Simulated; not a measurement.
# Molecular dynamics, with input and output: Al₂N₂H₈ (part 1 of 2)

Al₂N₂H₈, computed with RKS r2SCAN-d3bj/6-31G*.

The geometry comes from this level: PBE0-D4/def2-SVP. Figures and captions count atoms from 1; the log counts them from 0 in places.

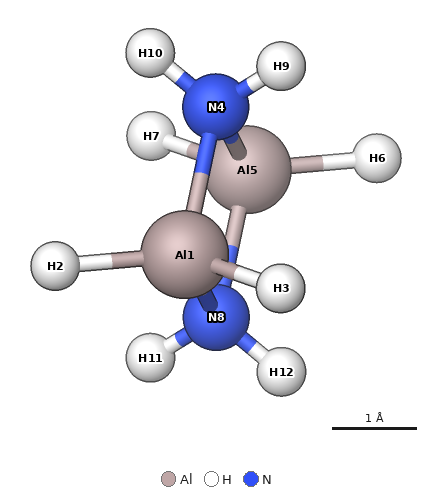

*The structure as given in the input (ball-and-stick view, seen at an oblique angle; atoms are numbered from 1 in the order of the input). Sticks mark near contacts.*

Bond lengths as drawn: Al–H 1.60 Å, Al–N 1.97 Å and H–N 1.02 Å.

### Input file
```yaml
crystal:
  periodic: [false, false, false]
  atoms:
    - {symbol: Al, position_ang: [-0.342905, -0.897379, 1.050091]}
    - {symbol: H, position_ang: [-1.749649, -1.645609, 0.971280]}
    - {symbol: H, position_ang: [0.697612, -1.103505, 2.241473]}
    - {symbol: N, position_ang: [-0.579903, 1.024110, 0.686736]}
    - {symbol: Al, position_ang: [0.344950, 0.897832, -1.049012]}
    - {symbol: H, position_ang: [1.751385, 1.646750, -0.973797]}
    - {symbol: H, position_ang: [-0.698345, 1.102648, -2.238353]}
    - {symbol: N, position_ang: [0.581333, -1.023852, -0.686020]}
    - {symbol: H, position_ang: [-0.128741, 1.641914, 1.362872]}
    - {symbol: H, position_ang: [-1.552320, 1.329486, 0.628398]}
    - {symbol: H, position_ang: [0.124001, -1.638829, -1.360736]}
    - {symbol: H, position_ang: [1.552583, -1.333566, -0.632922]}
basis:
  gaussian: {orbitals: "6-31G*"}
hamiltonian: {xc: {name: r2SCAN}, dispersion: d3bj}
md: {timestep: 0.5 fs, n_steps: 15, ensemble: nvt_nose_hoover, temperature: 1500, initial_velocities: maxwell_boltzmann, seed: 883}
scf: {omitted_lower_state_checks: [starts]}
```

Command:
```bash
dft run in.yaml --threads 4 --pin off --events-out ev --progress --plain --max-ram 3916MiB
```

### What the program printed
```
Warning: the engine holds no damping parameters fitted to this dispersion correction and functional, so the run takes those fitted to r2scan beside the three-body term, which d3bj leaves out (hamiltonian.dispersion, under Limitations)
Functional definition: r2SCAN
  name "r2SCAN"
  cite "Furness, Kaplan, Ning, Perdew & Sun, J. Phys. Chem. Lett. 11, 8208 (2020) doi:10.1021/acs.jpclett.0c02405"
  cite "Furness, Kaplan, Ning, Perdew & Sun, J. Phys. Chem. Lett. 11, 9248 (2020) doi:10.1021/acs.jpclett.0c03077"
  parent r2scan
  parameter k0 = 0.174
  parameter k1 = 0.065
  parameter a1 = 4.9479
  exchange = r2scan_x(k0 = k0, k1 = k1, a1 = a1)
  correlation = r2scan_c
these checks for a lower state are left out or cut short: starts
1136 factors; their error is unknown
mean field evaluation 1: about -16292.7488 eV, gradient 7.4e1 eV
mean field evaluation 2: about -16273.8433 eV, gradient 1.1e2 eV
mean field evaluation 4: about -16303.5274 eV, gradient 1.5e0 eV
mean field evaluation 8: about -16303.5082 eV, gradient 2.7e-2 eV
mean field -16303.50820547 eV, -599.1428756363 hartree, gradient 4.3e-5 eV, S^2 0.000000; 0 other end points of the search recorded, 0 dependent functions left out
the calculation of the forces begins
reference -16303.50822366 eV, -599.1428763046 hartree; 24, 24 occupied and 60, 60 virtual orbitals, 1136 factors
md step     0: t =     0.00 fs  T =  1500.0 K  F+E_penalty+E_count = -16303.58166270 eV  E_kin = 1.938900 eV  conserved = -16301.64276271 eV  (23 SCF iters)
these checks for a lower state are left out or cut short: starts, cluster_reference, orbital_swaps, neighbouring_geometries, increment
1136 factors; their error is unknown
mean field evaluation 16: about -16303.4929 eV, gradient 1.7e-2 eV
mean field -16303.46395052 eV, -599.1412492967 hartree, gradient 1.0e-5 eV, S^2 0.000000; 0 other end points of the search recorded, 0 dependent functions left out
[... from here on the field's lines of each further geometry are left out, up to the last ...]
md step     1: t =     0.50 fs  T =  1466.0 K  F+E_penalty+E_count = -16303.53750949 eV  E_kin = 1.894943 eV  conserved = -16301.64256692 eV  (28 SCF iters)
md step     2: t =     1.00 fs  T =  1372.2 K  F+E_penalty+E_count = -16303.41335226 eV  E_kin = 1.773720 eV  conserved = -16301.63963490 eV  (28 SCF iters)
md step     3: t =     1.50 fs  T =  1254.4 K  F+E_penalty+E_count = -16303.25662481 eV  E_kin = 1.621382 eV  conserved = -16301.63525571 eV  (29 SCF iters)
md step     4: t =     2.00 fs  T =  1160.7 K  F+E_penalty+E_count = -16303.13323782 eV  E_kin = 1.500313 eV  conserved = -16301.63295971 eV  (28 SCF iters)
md step     5: t =     2.50 fs  T =  1116.4 K  F+E_penalty+E_count = -16303.07756222 eV  E_kin = 1.442997 eV  conserved = -16301.63463684 eV  (27 SCF iters)
md step     6: t =     3.00 fs  T =  1105.2 K  F+E_penalty+E_count = -16303.06646574 eV  E_kin = 1.428566 eV  conserved = -16301.63802508 eV  (29 SCF iters)
md step     7: t =     3.50 fs  T =  1090.7 K  F+E_penalty+E_count = -16303.04963209 eV  E_kin = 1.409805 eV  conserved = -16301.64002531 eV  (28 SCF iters)
md step     8: t =     4.00 fs  T =  1047.7 K  F+E_penalty+E_count = -16302.99390895 eV  E_kin = 1.354275 eV  conserved = -16301.63992127 eV  (28 SCF iters)
md step     9: t =     4.50 fs  T =   973.6 K  F+E_penalty+E_count = -16302.89674655 eV  E_kin = 1.258468 eV  conserved = -16301.63867028 eV  (28 SCF iters)
md step    10: t =     5.00 fs  T =   880.1 K  F+E_penalty+E_count = -16302.77437291 eV  E_kin = 1.137633 eV  conserved = -16301.63724728 eV  (28 SCF iters)
md step    11: t =     5.50 fs  T =   782.9 K  F+E_penalty+E_count = -16302.64744350 eV  E_kin = 1.011992 eV  conserved = -16301.63608561 eV  (28 SCF iters)
md step    12: t =     6.00 fs  T =   695.7 K  F+E_penalty+E_count = -16302.53372608 eV  E_kin = 0.899242 eV  conserved = -16301.63525400 eV  (28 SCF iters)
md step    13: t =     6.50 fs  T =   628.5 K  F+E_penalty+E_count = -16302.44622930 eV  E_kin = 0.812409 eV  conserved = -16301.63473495 eV  (29 SCF iters)
md step    14: t =     7.00 fs  T =   587.5 K  F+E_penalty+E_count = -16302.39295813 eV  E_kin = 0.759462 eV  conserved = -16301.63456550 eV  (28 SCF iters)
the calculation of the forces begins
reference -16302.30218066 eV, -599.0985550419 hartree; 24, 24 occupied and 60, 60 virtual orbitals, 1136 factors
these checks for a lower state are left out or cut short: starts
1136 factors; their error is unknown
mean field -16302.30216232 eV, -599.0985543681 hartree, gradient 1.6e-5 eV, S^2 0.000000; 0 other end points of the search recorded, 0 dependent functions left out
the calculation of the forces begins
reference -16302.30218066 eV, -599.0985550419 hartree; 24, 24 occupied and 60, 60 virtual orbitals, 1136 factors
md step    15: t =     7.50 fs  T =   574.4 K  F+E_penalty+E_count = -16302.37611426 eV  E_kin = 0.742494 eV  conserved = -16301.63486156 eV  (12 SCF iters)
```

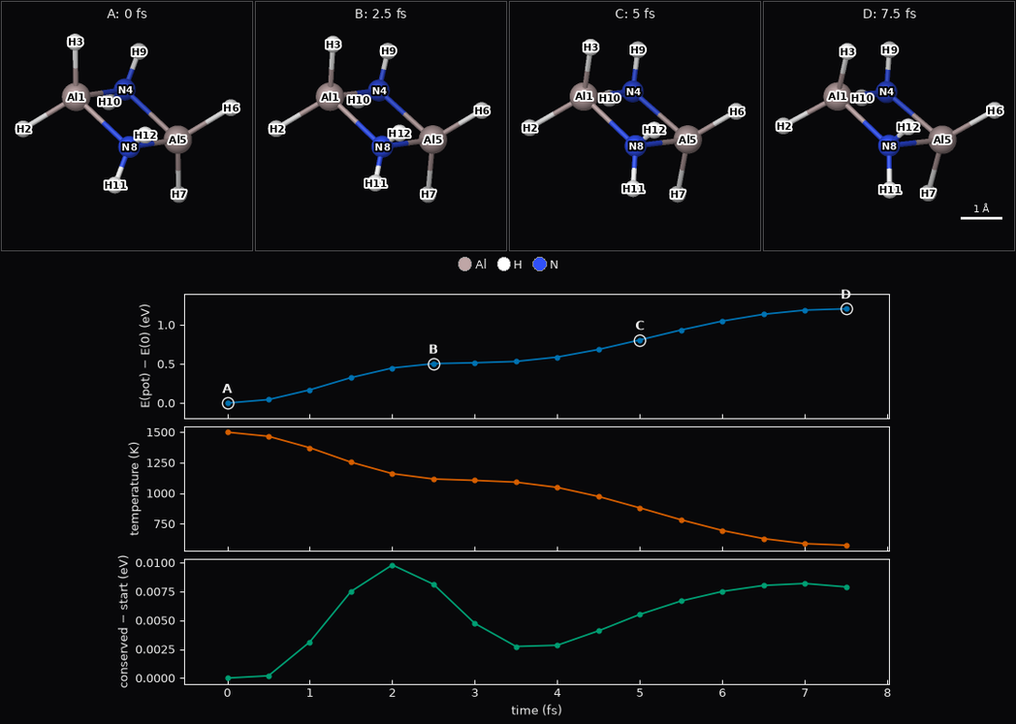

*Frames of the molecular dynamics (ball-and-stick, seen at a tilt) above the curves, on which the letters mark them.*

The trajectory kept here has 16 frames over 7.5 fs. The temperature starts at 1500 K, ranges from 574 to 1500 K and averages 771 K over the second half. The potential energy ends 1.206 eV above its first value. The conserved quantity stays within 0.0098 eV. After an unweighted best fit of the last frame on the first, the root-mean-square displacement is 0.23 Å.

```
Total energy: -16302.37613260 eV, -599.1012727255 hartree
Atom 0 at    -0.371751    -0.879833     1.071732 Å, force     1.004041    -1.975929    -0.602282 eV/Å
Atom 1 at    -1.843413    -1.551778     1.067407 Å, force     0.251392     0.095249     0.328866 eV/Å
Atom 2 at     1.052436    -1.306445     1.921241 Å, force    -1.196594     0.543225     0.074830 eV/Å
Atom 3 at    -0.567618     0.961388     0.628804 Å, force     1.245186     0.699648     2.835682 eV/Å
Atom 4 at     0.366476     0.952253    -1.079815 Å, force    -0.925890    -1.329035     0.234196 eV/Å
Atom 5 at     1.828613     1.571202    -1.052276 Å, force    -0.080577     0.257940    -0.115003 eV/Å
Atom 6 at    -0.931970     0.967502    -2.069153 Å, force     0.608739     0.275947    -0.080221 eV/Å
Atom 7 at     0.556046    -1.050431    -0.620900 Å, force     1.032667    -0.787959    -4.077179 eV/Å
Atom 8 at    -0.143333     1.321920     1.522058 Å, force    -0.039806     0.410543    -1.179625 eV/Å
Atom 9 at    -1.537776     1.096960     0.806618 Å, force    -1.307224     0.673470    -0.572252 eV/Å
Atom 10 at     0.374746    -1.590435    -1.605357 Å, force     0.233089     1.339461     3.243763 eV/Å
Atom 11 at     1.573843    -1.195112    -0.446986 Å, force    -0.825022    -0.202561    -0.090776 eV/Å
Dipole moment:     0.023528     0.205811     0.053244 e Å
Checks for a lower state left out: starts
```

### Trajectory as extended XYZ (Å, eV, eV/Å), 16 frames, from step=0 to step=15
```
12
Properties=species:S:1:pos:R:3:forces:R:3 step=0 time_fs=0.0 energy=-16303.58166 temperature=1500.0
Al   -0.3429   -0.8974    1.0501   -0.0092  -0.0359   0.0351
H    -1.7496   -1.6456    0.9713   -0.0294  -0.0118  -0.0047
H     0.6976   -1.1035    2.2415    0.0251  -0.0011   0.0212
N    -0.5799    1.0241    0.6867   -0.0543   0.1101   0.0681
Al    0.3449    0.8978   -1.0490    0.0113   0.0357  -0.0345
H     1.7514    1.6467   -0.9738    0.0299   0.0120   0.0060
H    -0.6983    1.1026   -2.2384   -0.0237   0.0013  -0.0216
N     0.5813   -1.0239   -0.6860    0.0426  -0.1118  -0.0737
H    -0.1287    1.6419    1.3629    0.0219  -0.0398  -0.0266
H    -1.5523    1.3295    0.6284    0.0210  -0.0416  -0.0273
H     0.1240   -1.6388   -1.3607   -0.0161   0.0387   0.0263
H     1.5526   -1.3336   -0.6329   -0.0191   0.0441   0.0317
12
Properties=species:S:1:pos:R:3:forces:R:3 step=1 time_fs=0.5 energy=-16303.53751 temperature=1466.0
Al   -0.3451   -0.8956    1.0516    0.0681  -0.2037   0.0263
H    -1.7597   -1.6412    0.9750    0.0366   0.0209   0.0305
H     0.7321   -1.1214    2.2236   -0.1159   0.0487  -0.0572
N    -0.5778    1.0196    0.6819   -0.5900   0.0234  -0.0016
Al    0.3475    0.9022   -1.0510   -0.4054  -0.2378  -0.0483
H     1.7338    1.6286   -0.9790    0.3603   0.2098   0.0107
H    -0.7191    1.0924   -2.2279    0.0392   0.0096  -0.0040
N     0.5784   -1.0274   -0.6825    0.6633   0.9852   0.9163
H    -0.1347    1.6126    1.3730    0.1973   0.2362   0.1895
H    -1.5637    1.3150    0.6465    0.3901  -0.1219  -0.0751
H     0.1606   -1.6141   -1.3554   -0.8280  -0.9780  -1.0925
H     1.5489   -1.3234   -0.6248    0.1844   0.0076   0.1054
12
Properties=species:S:1:pos:R:3:forces:R:3 step=2 time_fs=1.0 energy=-16303.41335 temperature=1372.2
Al   -0.3472   -0.8939    1.0531    0.1489  -0.3785   0.0107
H    -1.7697   -1.6368    0.9787    0.1004   0.0521   0.0658
H     0.7663   -1.1392    2.2056   -0.2607   0.1016  -0.1303
N    -0.5758    1.0152    0.6770   -1.0661  -0.0333  -0.0264
Al    0.3500    0.9065   -1.0530   -0.8554  -0.5187  -0.0654
H     1.7171    1.6110   -0.9842    0.7198   0.4179   0.0154
H    -0.7397    1.0821   -2.2175    0.1062   0.0189   0.0158
N     0.5756   -1.0308   -0.6789    1.2593   2.0942   2.0319
H    -0.1402    1.5838    1.3835    0.3486   0.4667   0.3780
H    -1.5742    1.3003    0.6645    0.7221  -0.1829  -0.1403
H     0.1952   -1.5916   -1.3527   -1.5943  -2.0161  -2.3377
H     1.5456   -1.3132   -0.6165    0.3712  -0.0218   0.1825
12
Properties=species:S:1:pos:R:3:forces:R:3 step=3 time_fs=1.5 energy=-16303.25662 temperature=1254.4
Al   -0.3494   -0.8922    1.0546    0.2308  -0.5572  -0.0124
H    -1.7794   -1.6322    0.9826    0.1600   0.0809   0.1007
H     0.7998   -1.1567    2.1873   -0.4045   0.1559  -0.1938
N    -0.5740    1.0107    0.6721   -1.4333  -0.0424   0.0276
Al    0.3524    0.9107   -1.0550   -1.3185  -0.7972  -0.0834
H     1.7021    1.5943   -0.9893    1.0902   0.6262   0.0190
H    -0.7601    1.0719   -2.2070    0.1753   0.0299   0.0360
N     0.5730   -1.0339   -0.6749    1.6547   2.9359   2.9442
H    -0.1448    1.5562    1.3950    0.4550   0.6266   0.4997
H    -1.5830    1.2851    0.6822    0.9874  -0.2178  -0.2191
H     0.2260   -1.5740   -1.3556   -2.1187  -2.7974  -3.3754
H     1.5432   -1.3030   -0.6077    0.5216  -0.0434   0.2567
12
Properties=species:S:1:pos:R:3:forces:R:3 step=4 time_fs=2.0 energy=-16303.13324 temperature=1160.7
Al   -0.3515   -0.8906    1.0561    0.3118  -0.7357  -0.0418
H    -1.7888   -1.6274    0.9868    0.2137   0.1065   0.1346
H     0.8324   -1.1739    2.1686   -0.5431   0.2100  -0.2444
N    -0.5725    1.0062    0.6672   -1.6603   0.0060   0.1851
Al    0.3548    0.9149   -1.0571   -1.7672  -1.0610  -0.0998
H     1.6897    1.5792   -0.9944    1.4463   0.8215   0.0205
H    -0.7800    1.0617   -2.1964    0.2446   0.0433   0.0549
N     0.5707   -1.0364   -0.6704    1.7101   3.2273   3.2476
H    -0.1484    1.5301    1.4076    0.5032   0.7032   0.5234
H    -1.5894    1.2694    0.6993    1.1670  -0.2237  -0.3059
H     0.2517   -1.5631   -1.3666   -2.2438  -3.0392  -3.7947
H     1.5420   -1.2930   -0.5983    0.6177  -0.0581   0.3206
```

The run behind this (12 atoms in its input) took 29 s of wall time on 4 threads of Arm Neoverse V2. The host was shared, and the program was a development build.
